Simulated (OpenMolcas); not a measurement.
**Multiconfigurational calculation for O**

- system: O.
- method: state-averaged SS-CASPT2, IPEA shift 0, imaginary shift 0.1 hartree, closed shells 1s 2s correlated, active space 4 electrons in the shell 2p, basis ANO-R1, X2C scalar Hamiltonian, spin-orbit coupling by RASSI with atomic mean-field integrals (OpenMolcas)

## Input file
```
&GATEWAY
Coord
1

O 0.0 0.0 0.0
Basis=ANO-R1
Group=XYZ
NoMove
AngMom=0.0 0.0 0.0
AMFI
&SEWARD
&RASSCF
FileOrb=start.orb
Symmetry=1
Spin=3
nActEl=4 0 0
Inactive=2 0
Ras2=0 3
CIRoot=3 3 1
SDav=3
CIMx=300
Iter=120 100
PrWF=0.3
OrbListing=Nothing
MaxOrb=0
Atom
>>> COPY $Project.JobIph JOB001
&RASSCF
FileOrb=start.orb
Symmetry=1
Spin=1
nActEl=4 0 0
Inactive=2 0
Ras2=0 3
CIRoot=6 6 1
SDav=6
CIMx=300
Iter=120 100
PrWF=0.3
OrbListing=Nothing
MaxOrb=0
Atom
>>> COPY $Project.JobIph JOB002
&RASSI
NrOfJobIphs=2 3 6
1 2 3
1 2 3 4 5 6
IphNames
JOB001
JOB002
EJob
SpinOrbit
DIPRint=1.0
SOCoupling=1000.0
Subsets=2
MEES
Property=10
'ANGMOM' 1 'ANGMOM' 2 'ANGMOM' 3 'MLTPL  1' 1 'MLTPL  1' 2 'MLTPL  1' 3
'AMFI' 1 'AMFI' 2 'AMFI' 3 'MLTPL  2' 6
SOProperty=3
'ANGMOM' 1 'ANGMOM' 2 'ANGMOM' 3
>>> COPY JOB001 $Project.JobIph
&CASPT2
Multistate=3 1 2 3
Frozen=0 0
IPEA=0.0
Imaginary=0.1
MaxIter=60
WThr=0.0 0.3 0.05
PrWF=0.5
NoMix
>>> COPY JOB002 $Project.JobIph
&CASPT2
Multistate=6 1 2 3 4 5 6
Frozen=0 0
IPEA=0.0
Imaginary=0.1
MaxIter=60
WThr=0.0 0.3 0.05
PrWF=0.5
NoMix
```

The file start.orb holds starting orbitals from an earlier step. A driver script formed the levels outside the program, from RASSI's spin-orbit matrix and the CASPT2 energies (for multi-state variants, the effective Hamiltonian), averaged over the components of each term or state. The log and the time are those of the CASPT2 step.

## Log (extracts)
```
--- CASPT2 ---
Orbital specifications:
      -----------------------

      Symmetry species                           1   2
                                                ag  au
      Frozen orbitals                            0   0
      Inactive orbitals                          2   0
      Active orbitals                            0   3
      Secondary orbitals                         6   3
      Deleted orbitals                           0   0
      Number of basis functions                  8   6
Type of calculation                        MS-CASPT2
      Fock operator                              state-specific
      IPEA shift                                 0.00
      Real shift                                 0.00
      Imaginary shift                            0.10
      The input orbitals will be transformed to quasi-canonical
Reference energy:         -74.8564594481
      E2 (Non-variational):      -0.1097854523
      Shift correction:          -0.0000919693
      E2 (Variational):          -0.1098774216
      Total energy:             -74.9663368697
      Residual norm:              0.0000000639
      Reference weight:           0.97119
      Contributions to the CASPT2 correlation energy
      Active & Virtual Only:         -0.0595783699
      One Inactive Excited:          -0.0434722307
      Two Inactive Excited:          -0.0067348518
Reference energy:         -74.8564594481
      E2 (Non-variational):      -0.1097854523
      Shift correction:          -0.0000919693
      E2 (Variational):          -0.1098774216
      Total energy:             -74.9663368697
      Residual norm:              0.0000000639
      Reference weight:           0.97119
      Contributions to the CASPT2 correlation energy
      Active & Virtual Only:         -0.0595783699
      One Inactive Excited:          -0.0434722307
      Two Inactive Excited:          -0.0067348518
::    CASPT2 Root  1     Total energy:    -74.96633687
::    CASPT2 Root  2     Total energy:    -74.96633687
::    CASPT2 Root  3     Total energy:    -74.96633687
::    MS-CASPT2 Root  1     Total energy:    -74.96633687
::    MS-CASPT2 Root  2     Total energy:    -74.96633687
::    MS-CASPT2 Root  3     Total energy:    -74.96633687
--- CASPT2 ---
Orbital specifications:
      -----------------------

      Symmetry species                           1   2
                                                ag  au
      Frozen orbitals                            0   0
      Inactive orbitals                          2   0
      Active orbitals                            0   3
      Secondary orbitals                         6   3
      Deleted orbitals                           0   0
      Number of basis functions                  8   6
Type of calculation                        MS-CASPT2
      Fock operator                              state-specific
      IPEA shift                                 0.00
      Real shift                                 0.00
      Imaginary shift                            0.10
      The input orbitals will be transformed to quasi-canonical
Reference energy:         -74.7754564123
      E2 (Non-variational):      -0.1138399611
      Shift correction:          -0.0000886125
      E2 (Variational):          -0.1139285735
      Total energy:             -74.8893849858
      Residual norm:              0.0000000509
      Reference weight:           0.97062
      Contributions to the CASPT2 correlation energy
      Active & Virtual Only:         -0.0617589007
      One Inactive Excited:          -0.0452279224
      Two Inactive Excited:          -0.0068531379
Reference energy:         -74.7754564123
      E2 (Non-variational):      -0.1138678082
      Shift correction:          -0.0000888437
      E2 (Variational):          -0.1139566519
      Total energy:             -74.8894130642
      Residual norm:              0.0000007441
      Reference weight:           0.97059
      Contributions to the CASPT2 correlation energy
      Active & Virtual Only:         -0.0617574324
      One Inactive Excited:          -0.0452591444
      Two Inactive Excited:          -0.0068512315
::    CASPT2 Root  1     Total energy:    -74.88938499
::    CASPT2 Root  2     Total energy:    -74.88941306
::    CASPT2 Root  3     Total energy:    -74.88937613
::    CASPT2 Root  4     Total energy:    -74.88941158
::    CASPT2 Root  5     Total energy:    -74.88935653
::    CASPT2 Root  6     Total energy:    -74.79859650
::    MS-CASPT2 Root  1     Total energy:    -74.88945243
::    MS-CASPT2 Root  2     Total energy:    -74.88944303
::    MS-CASPT2 Root  3     Total energy:    -74.88940734
::    MS-CASPT2 Root  4     Total energy:    -74.88934871
::    MS-CASPT2 Root  5     Total energy:    -74.88933508
::    MS-CASPT2 Root  6     Total energy:    -74.79855220
```

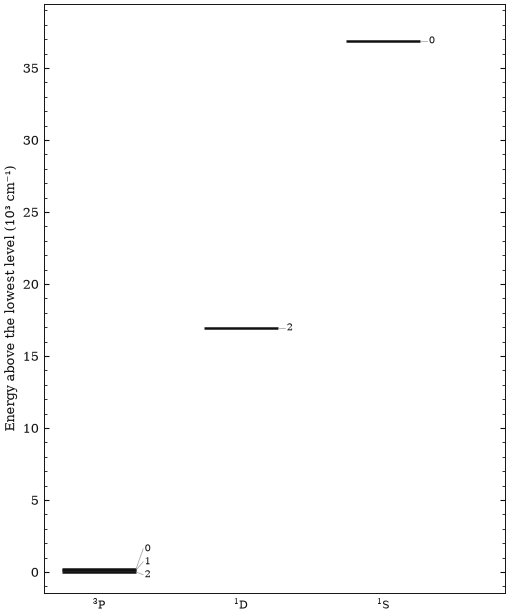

Level diagram of the O atom. The lowest level is 2p⁴ ³P₂. The first excited level, 2p⁴ ³P₁, lies at 144 cm⁻¹. The ground term spreads over 215 cm⁻¹ in the order J = 2, 1, 0, an inverted multiplet. All levels drawn have even parity, so no electric dipole line joins them. The leading LS term holds 100 % of a level on average. The ground level has g = 1.501. Spin-orbit coupling puts the ground level 72.4 cm⁻¹ below the lowest spin-free term.

```csv
Configuration,Level,E (cm⁻¹)
2p⁴,³P₂,0
2p⁴,³P₁,144
2p⁴,³P₀,215
2p⁴,¹D₂,"16,960"
2p⁴,¹S₀,"36,890"
```

## Summary

- outcome: converged
- lowest level: 2p⁴ ³P₂
- first excited level: 2p⁴ ³P₁, 144 cm⁻¹ (measured: 158)
- energy of the lowest spin-free term: −74.96634 hartree
- energy of the lowest spin-orbit level: −74.96667 hartree
- CASPT2 correlation energy: −0.1099 hartree
- largest spread among components of a term: 12.4 cm⁻¹
- lowest reference weight: 0.952
- hardware: 1 CPU thread, shared host
- wall time: 0.53 s

## Remarks

The run is of multi-state type; this report uses its single-state energies. To bear in mind: closed s shell leaves the highest p terms too high; only configurations of the active space are included.
